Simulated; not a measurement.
# Bond lengths in GaSb₀.₅₉₄P₀.₄₀₆

A zinc-blende alloy, GaSb₀.₅₉₄P₀.₄₀₆, in a cell of 64 atoms, relaxed to a mean lattice constant of 5.920 Å. Computed with PBE (a plane-wave cutoff of 420 eV and 2 × 2 × 2 k-points). The mixed sites were filled with the most evenly mixed of several hundred random fillings, and cell and atoms were relaxed.

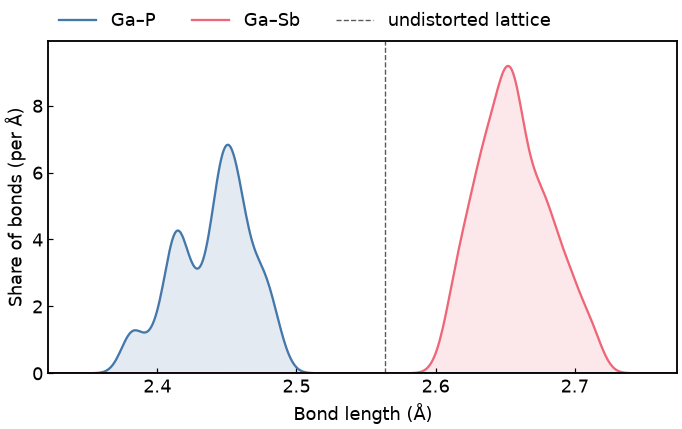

Ga–P bonds average 2.440 Å and Ga–Sb bonds 2.656 Å. On the undistorted lattice of this size all of them would measure 2.563 Å (dashed). X-ray diffraction sees that mean lattice; the bonds keep much of their own lengths by bending the angles. The curves are smoothed by 0.008 Å.

Measured cost: 6.5 min on 8 threads of Intel Xeon at 2.70GHz, shared host (cell relaxation, PBE, Ga32Sb19P13, 64 atoms, k-mesh 2×2×2, cutoff 420 eV).
